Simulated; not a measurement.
Molecular dynamics, with input and output: C₄H₈Si (part 1 of 2)

C₄H₈Si, SMILES C#CC(C)[SiH3], computed with RKS PBE-d3bjatm/6-31G*.

The geometry comes from this level: PBE0-D4/def2-TZVP.

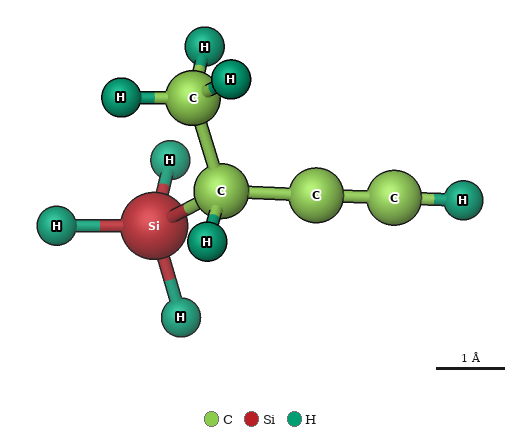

The structure as given in the input (ball-and-stick view, seen at a tilt). Bond lengths as drawn: C–C 1.20 to 1.53 Å, C–H 1.06 to 1.10 Å, C–Si 1.90 Å and H–Si 1.48 to 1.49 Å.

Summary

| quantity | value |
| --- | --- |
| outcome | finished |
| mean temperature over the second half | 545 K |
| trajectory | 50 steps, 50 fs |
| ensemble | nvt_langevin |
| temperature in the input | 1000 K |
| time step | 1 fs |
| potential energy (last step) | −12142.3968 eV |
| mean-field energy (last step) | −12142.1095 eV |
| dispersion energy (last step) | −0.2873 eV |
| SCF solution under orbital rotations (last step) | stable |
| largest force (length of the vector) (last step) | 3.733 eV/Å |
| dipole moment (last step) | 0.91 D |
| hardware | 4 threads of Arm Neoverse V1, 23 GiB of memory available, shared host |
| wall time | 57 s (CPU time 3.5 min) |
| peak memory | 0.14 GiB |

Notes

So short a trajectory is not equilibrated. The logged temperature at the start can lie below the typed one, since it is counted over all degrees of freedom. The temperature stays far from the 1000 K of the thermostat over the second half: the run isn't equilibrated.

Input
```yaml
crystal:
  periodic: [false, false, false]
  atoms:
    - {symbol: C, position_ang: [-1.683017, 1.916073, 0.008250]}
    - {symbol: C, position_ang: [-0.733121, 1.189051, -0.111306]}
    - {symbol: C, position_ang: [0.378185, 0.269447, -0.238668]}
    - {symbol: C, position_ang: [1.147352, 0.089447, 1.074985]}
    - {symbol: Si, position_ang: [-0.289544, -1.384443, -0.887849]}
    - {symbol: H, position_ang: [-2.517654, 2.568176, 0.109070]}
    - {symbol: H, position_ang: [1.061009, 0.650584, -1.008655]}
    - {symbol: H, position_ang: [1.541148, 1.044919, 1.427720]}
    - {symbol: H, position_ang: [1.984614, -0.598970, 0.940376]}
    - {symbol: H, position_ang: [0.496578, -0.311665, 1.854616]}
    - {symbol: H, position_ang: [-1.228338, -1.958235, 0.109813]}
    - {symbol: H, position_ang: [-0.987123, -1.186015, -2.182858]}
    - {symbol: H, position_ang: [0.850310, -2.322969, -1.080794]}
basis:
  gaussian: {orbitals: "6-31G*"}
hamiltonian: {xc: {name: PBE}, dispersion: d3bjatm}
md: {timestep: 1 fs, n_steps: 50, ensemble: nvt_langevin, temperature: 1000, initial_velocities: maxwell_boltzmann, friction: 0.01, seed: 779}
```

Launched with:
```bash
dft run in.yaml --threads 4 --pin off --events-out ev --progress --plain --max-ram 10444MiB
```

Log
```
Functional definition: PBE
  name "PBE"
  cite "Perdew, Burke & Ernzerhof, Phys. Rev. Lett. 77, 3865 (1996) doi:10.1103/PhysRevLett.77.3865"
  parent pbe
  parameter kappa = 0.804
  parameter beta = 0.06672455060314922
  exchange = pbe_x(kappa = kappa, mu = beta*pi^2/3)
  correlation = pbe_c(beta = beta)
1218 factors; their error is unknown
mean field evaluation 1: about -12134.4474 eV, gradient 5.8e1 eV
mean field evaluation 2: about -12126.1915 eV, gradient 8.0e1 eV
mean field evaluation 4: about -12142.9660 eV, gradient 1.1e1 eV
mean field evaluation 8: about -12143.2774 eV, gradient 1.3e-1 eV
mean field evaluation 16: about -12143.1913 eV, gradient 2.9e-4 eV
mean field -12143.19125591 eV, -446.2540477039 hartree, gradient 3.8e-5 eV, S^2 0.000000; 0 other end points of the search recorded, 0 dependent functions left out
the calculation of the forces begins
reference -12143.19128877 eV, -446.2540489115 hartree; 23, 23 occupied and 72, 72 virtual orbitals, 1218 factors
md step     0: t =     0.00 fs  T =   923.1 K  F+E_penalty+E_count = -12143.48364315 eV  E_kin = 1.551120 eV  (29 SCF iters)
these checks for a lower state are left out or cut short: starts, cluster_reference, orbital_swaps, neighbouring_geometries, increment
1218 factors; their error is unknown
mean field -12143.05847957 eV, -446.2491682634 hartree, gradient 9.3e-6 eV, S^2 0.000000; 0 other end points of the search recorded, 0 dependent functions left out
the calculation of the forces begins
reference -12143.05851253 eV, -446.2491694750 hartree; 23, 23 occupied and 72, 72 virtual orbitals, 1218 factors
md step     1: t =     1.00 fs  T =   783.6 K  F+E_penalty+E_count = -12143.35019332 eV  E_kin = 1.316812 eV  (32 SCF iters, 3 dispersion substeps)
[... from here on the SCF iterations and repeated set-up lines of each step are left out, up to the last step ...]
md step     2: t =     2.00 fs  T =   685.4 K  F+E_penalty+E_count = -12143.06417982 eV  E_kin = 1.151702 eV  (32 SCF iters, 3 dispersion substeps)
md step     3: t =     3.00 fs  T =   554.9 K  F+E_penalty+E_count = -12142.81686303 eV  E_kin = 0.932527 eV  (31 SCF iters, 3 dispersion substeps)
md step     4: t =     4.00 fs  T =   545.6 K  F+E_penalty+E_count = -12142.69937900 eV  E_kin = 0.916861 eV  (31 SCF iters, 3 dispersion substeps)
md step     5: t =     5.00 fs  T =   414.8 K  F+E_penalty+E_count = -12142.65497542 eV  E_kin = 0.697102 eV  (32 SCF iters, 3 dispersion substeps)
md step     6: t =     6.00 fs  T =   405.7 K  F+E_penalty+E_count = -12142.64675832 eV  E_kin = 0.681770 eV  (32 SCF iters, 3 dispersion substeps)
md step     7: t =     7.00 fs  T =   447.6 K  F+E_penalty+E_count = -12142.67186339 eV  E_kin = 0.752196 eV  (32 SCF iters, 3 dispersion substeps)
md step     8: t =     8.00 fs  T =   529.5 K  F+E_penalty+E_count = -12142.71334860 eV  E_kin = 0.889742 eV  (32 SCF iters, 3 dispersion substeps)
md step     9: t =     9.00 fs  T =   537.6 K  F+E_penalty+E_count = -12142.73663883 eV  E_kin = 0.903413 eV  (32 SCF iters, 3 dispersion substeps)
md step    10: t =    10.00 fs  T =   554.2 K  F+E_penalty+E_count = -12142.77765117 eV  E_kin = 0.931267 eV  (32 SCF iters, 3 dispersion substeps)
md step    11: t =    11.00 fs  T =   580.9 K  F+E_penalty+E_count = -12142.85359831 eV  E_kin = 0.976179 eV  (32 SCF iters, 3 dispersion substeps)
md step    12: t =    12.00 fs  T =   546.2 K  F+E_penalty+E_count = -12142.89516010 eV  E_kin = 0.917778 eV  (32 SCF iters, 3 dispersion substeps)
md step    13: t =    13.00 fs  T =   565.9 K  F+E_penalty+E_count = -12142.86979552 eV  E_kin = 0.951000 eV  (32 SCF iters, 3 dispersion substeps)
md step    14: t =    14.00 fs  T =   541.3 K  F+E_penalty+E_count = -12142.82160301 eV  E_kin = 0.909513 eV  (32 SCF iters, 3 dispersion substeps)
md step    15: t =    15.00 fs  T =   544.0 K  F+E_penalty+E_count = -12142.80538317 eV  E_kin = 0.914047 eV  (32 SCF iters, 3 dispersion substeps)
md step    16: t =    16.00 fs  T =   486.8 K  F+E_penalty+E_count = -12142.78662433 eV  E_kin = 0.817929 eV  (32 SCF iters, 3 dispersion substeps)
md step    17: t =    17.00 fs  T =   493.6 K  F+E_penalty+E_count = -12142.77019125 eV  E_kin = 0.829366 eV  (32 SCF iters, 3 dispersion substeps)
md step    18: t =    18.00 fs  T =   511.9 K  F+E_penalty+E_count = -12142.79341434 eV  E_kin = 0.860229 eV  (29 SCF iters, 3 dispersion substeps)
md step    19: t =    19.00 fs  T =   498.0 K  F+E_penalty+E_count = -12142.79948075 eV  E_kin = 0.836829 eV  (31 SCF iters, 3 dispersion substeps)
md step    20: t =    20.00 fs  T =   428.4 K  F+E_penalty+E_count = -12142.73681158 eV  E_kin = 0.719851 eV  (31 SCF iters, 3 dispersion substeps)
md step    21: t =    21.00 fs  T =   433.6 K  F+E_penalty+E_count = -12142.72829624 eV  E_kin = 0.728550 eV  (32 SCF iters, 3 dispersion substeps)
md step    22: t =    22.00 fs  T =   499.4 K  F+E_penalty+E_count = -12142.82691540 eV  E_kin = 0.839236 eV  (32 SCF iters, 3 dispersion substeps)
md step    23: t =    23.00 fs  T =   629.1 K  F+E_penalty+E_count = -12142.94604462 eV  E_kin = 1.057146 eV  (31 SCF iters, 3 dispersion substeps)
md step    24: t =    24.00 fs  T =   629.2 K  F+E_penalty+E_count = -12142.97100989 eV  E_kin = 1.057361 eV  (32 SCF iters, 3 dispersion substeps)
md step    25: t =    25.00 fs  T =   566.2 K  F+E_penalty+E_count = -12142.87791550 eV  E_kin = 0.951464 eV  (32 SCF iters, 3 dispersion substeps)
md step    26: t =    26.00 fs  T =   522.7 K  F+E_penalty+E_count = -12142.76428164 eV  E_kin = 0.878307 eV  (32 SCF iters, 3 dispersion substeps)
md step    27: t =    27.00 fs  T =   530.5 K  F+E_penalty+E_count = -12142.76552678 eV  E_kin = 0.891407 eV  (32 SCF iters, 3 dispersion substeps)
md step    28: t =    28.00 fs  T =   593.5 K  F+E_penalty+E_count = -12142.85748836 eV  E_kin = 0.997347 eV  (32 SCF iters, 3 dispersion substeps)
md step    29: t =    29.00 fs  T =   625.8 K  F+E_penalty+E_count = -12142.90823595 eV  E_kin = 1.051614 eV  (31 SCF iters, 3 dispersion substeps)
md step    30: t =    30.00 fs  T =   611.0 K  F+E_penalty+E_count = -12142.86017525 eV  E_kin = 1.026763 eV  (32 SCF iters, 3 dispersion substeps)
md step    31: t =    31.00 fs  T =   532.0 K  F+E_penalty+E_count = -12142.77718700 eV  E_kin = 0.893923 eV  (32 SCF iters, 3 dispersion substeps)
md step    32: t =    32.00 fs  T =   562.8 K  F+E_penalty+E_count = -12142.75409438 eV  E_kin = 0.945665 eV  (32 SCF iters, 3 dispersion substeps)
md step    33: t =    33.00 fs  T =   596.6 K  F+E_penalty+E_count = -12142.74385603 eV  E_kin = 1.002482 eV  (31 SCF iters, 3 dispersion substeps)
md step    34: t =    34.00 fs  T =   631.8 K  F+E_penalty+E_count = -12142.68050344 eV  E_kin = 1.061684 eV  (31 SCF iters, 3 dispersion substeps)
md step    35: t =    35.00 fs  T =   520.5 K  F+E_penalty+E_count = -12142.50515144 eV  E_kin = 0.874610 eV  (31 SCF iters, 3 dispersion substeps)
md step    36: t =    36.00 fs  T =   418.5 K  F+E_penalty+E_count = -12142.34303220 eV  E_kin = 0.703248 eV  (31 SCF iters, 3 dispersion substeps)
md step    37: t =    37.00 fs  T =   406.4 K  F+E_penalty+E_count = -12142.36010845 eV  E_kin = 0.682919 eV  (29 SCF iters, 3 dispersion substeps)
md step    38: t =    38.00 fs  T =   409.1 K  F+E_penalty+E_count = -12142.47167329 eV  E_kin = 0.687503 eV  (31 SCF iters, 3 dispersion substeps)
md step    39: t =    39.00 fs  T =   474.9 K  F+E_penalty+E_count = -12142.56014600 eV  E_kin = 0.798076 eV  (31 SCF iters, 3 dispersion substeps)
md step    40: t =    40.00 fs  T =   499.8 K  F+E_penalty+E_count = -12142.58942263 eV  E_kin = 0.839849 eV  (31 SCF iters, 3 dispersion substeps)
md step    41: t =    41.00 fs  T =   507.9 K  F+E_penalty+E_count = -12142.58513017 eV  E_kin = 0.853477 eV  (32 SCF iters, 3 dispersion substeps)
md step    42: t =    42.00 fs  T =   512.1 K  F+E_penalty+E_count = -12142.59458769 eV  E_kin = 0.860453 eV  (31 SCF iters, 3 dispersion substeps)
md step    43: t =    43.00 fs  T =   647.2 K  F+E_penalty+E_count = -12142.67780937 eV  E_kin = 1.087525 eV  (31 SCF iters, 3 dispersion substeps)
md step    44: t =    44.00 fs  T =   692.5 K  F+E_penalty+E_count = -12142.75298280 eV  E_kin = 1.163713 eV  (31 SCF iters, 3 dispersion substeps)
md step    45: t =    45.00 fs  T =   645.4 K  F+E_penalty+E_count = -12142.71648990 eV  E_kin = 1.084499 eV  (31 SCF iters, 3 dispersion substeps)
md step    46: t =    46.00 fs  T =   573.7 K  F+E_penalty+E_count = -12142.63008226 eV  E_kin = 0.963987 eV  (32 SCF iters, 3 dispersion substeps)
md step    47: t =    47.00 fs  T =   559.7 K  F+E_penalty+E_count = -12142.58889086 eV  E_kin = 0.940558 eV  (32 SCF iters, 3 dispersion substeps)
md step    48: t =    48.00 fs  T =   571.0 K  F+E_penalty+E_count = -12142.55559892 eV  E_kin = 0.959500 eV  (32 SCF iters, 3 dispersion substeps)
md step    49: t =    49.00 fs  T =   500.0 K  F+E_penalty+E_count = -12142.48140519 eV  E_kin = 0.840258 eV  (31 SCF iters, 3 dispersion substeps)
these checks for a lower state are left out or cut short: starts, cluster_reference, orbital_swaps, neighbouring_geometries, increment
1218 factors; their error is unknown
mean field -12142.10946758 eV, -446.2142927160 hartree, gradient 1.0e-5 eV, S^2 0.000000; 0 other end points of the search recorded, 0 dependent functions left out
the calculation of the forces begins
reference -12142.10950118 eV, -446.2142939510 hartree; 23, 23 occupied and 72, 72 virtual orbitals, 1218 factors
1218 factors; their error is unknown
mean field evaluation 416: about -12141.5058 eV, gradient 1.6e1 eV
mean field -12142.10946758 eV, -446.2142927160 hartree, gradient 2.4e-5 eV, S^2 0.000000; 1 other end points of the search recorded, 0 dependent functions left out
the calculation of the forces begins
reference -12142.10950118 eV, -446.2142939510 hartree; 23, 23 occupied and 72, 72 virtual orbitals, 1218 factors
md step    50: t =    50.00 fs  T =   467.2 K  F+E_penalty+E_count = -12142.39676641 eV  E_kin = 0.785156 eV  (30 SCF iters, 3 dispersion substeps)
```

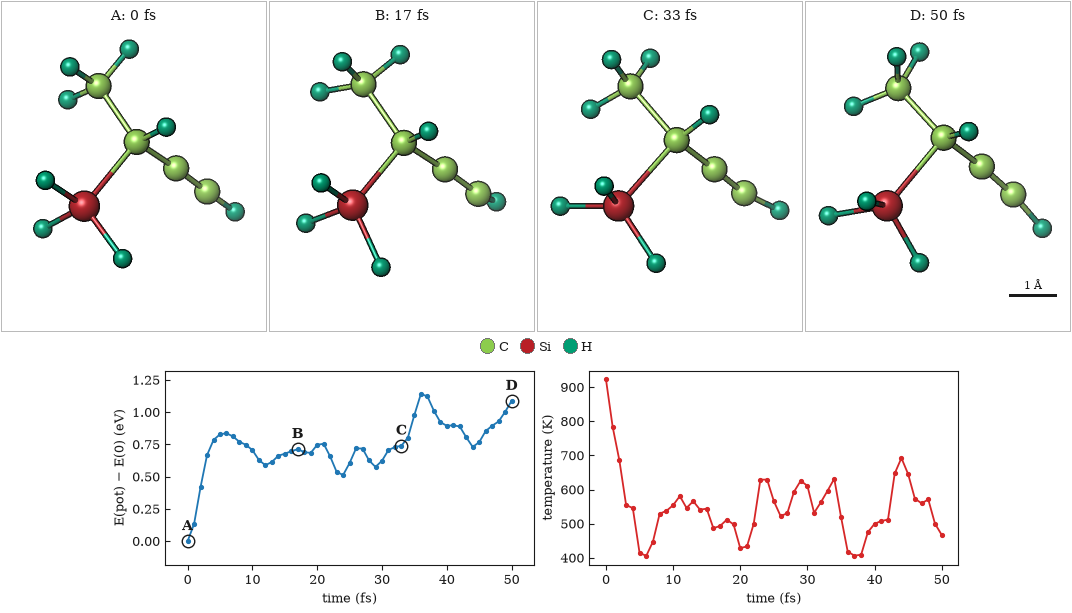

Frames of the molecular dynamics (ball-and-stick, seen at a tilt) above the curves, on which the letters mark them. The trajectory kept here has 51 frames over 50 fs. The temperature starts at 923 K, ranges from 406 to 923 K and averages 545 K over the second half. The potential energy ends 1.087 eV above its first value. After an unweighted best fit of the last frame on the first, the root-mean-square displacement is 0.43 Å, and H12 has moved furthest (0.79 Å).

```
Total energy: -12142.39680002 eV, -446.2248519885 hartree
Atom 0 at    -1.607474     2.102628    -0.126332 Å, force    -2.337057     1.645595    -0.405253 eV/Å
Atom 1 at    -0.699714     1.299387    -0.145263 Å, force     2.312790    -2.151507    -1.189940 eV/Å
Atom 2 at     0.385060     0.225253    -0.334030 Å, force    -2.919196     0.004701    -0.162237 eV/Å
Atom 3 at     1.057195    -0.137272     0.989076 Å, force     3.048452     2.114774    -0.413817 eV/Å
Atom 4 at    -0.612648    -1.434147    -0.798750 Å, force     0.027498    -0.317582     0.919962 eV/Å
Atom 5 at    -2.529190     2.744062    -0.285753 Å, force     1.643950    -0.992005     0.539373 eV/Å
Atom 6 at     0.991500     0.272160    -1.304348 Å, force    -0.180422     0.848967     1.404637 eV/Å
Atom 7 at     1.386701     0.767041     1.637144 Å, force    -1.128645    -0.993572    -0.654829 eV/Å
Atom 8 at     2.075458    -0.406041     0.618068 Å, force    -0.211121    -1.005628     0.686365 eV/Å
Atom 9 at     0.543452    -0.905133     1.557425 Å, force     0.050537    -0.192937     0.403433 eV/Å
Atom 10 at    -1.246130    -2.168117     0.421216 Å, force     0.750040     0.356258    -0.430119 eV/Å
Atom 11 at    -1.825763    -0.981416    -1.426873 Å, force    -0.845816     0.209023    -1.031916 eV/Å
Atom 12 at     0.178104    -2.445857    -1.648650 Å, force    -0.211010     0.473915     0.334341 eV/Å
Dipole moment:     0.172812    -0.044657    -0.062885 e Å
```

Trajectory as extended XYZ (Å, eV, eV/Å), 16 of the 51 frames kept, from step=0 to step=50
```
13
Properties=species:S:1:pos:R:3:forces:R:3 step=0 time_fs=0.0 energy=-12143.48364 temperature=923.1
C    -1.6830    1.9161    0.0083   -1.2619   0.9576   0.1595
C    -0.7331    1.1891   -0.1113    1.2170  -0.9638  -0.1547
C     0.3782    0.2694   -0.2387   -0.0486   0.0602  -0.0151
C     1.1474    0.0894    1.0750    0.0157  -0.0308  -0.0160
Si   -0.2895   -1.3844   -0.8878   -0.0140  -0.0396  -0.0119
H    -2.5177    2.5682    0.1091   -0.2930   0.2383   0.0372
H     1.0610    0.6506   -1.0087    0.2733   0.0962  -0.2482
H     1.5411    1.0449    1.4277    0.1374   0.3243   0.1315
H     1.9846   -0.5990    0.9404    0.2889  -0.2267  -0.0332
H     0.4966   -0.3117    1.8546   -0.2098  -0.1299   0.2638
H    -1.2283   -1.9582    0.1098   -0.1592  -0.1070   0.1511
H    -0.9871   -1.1860   -2.1829   -0.1250   0.0105  -0.2191
H     0.8503   -2.3230   -1.0808    0.1793  -0.1891  -0.0450
```
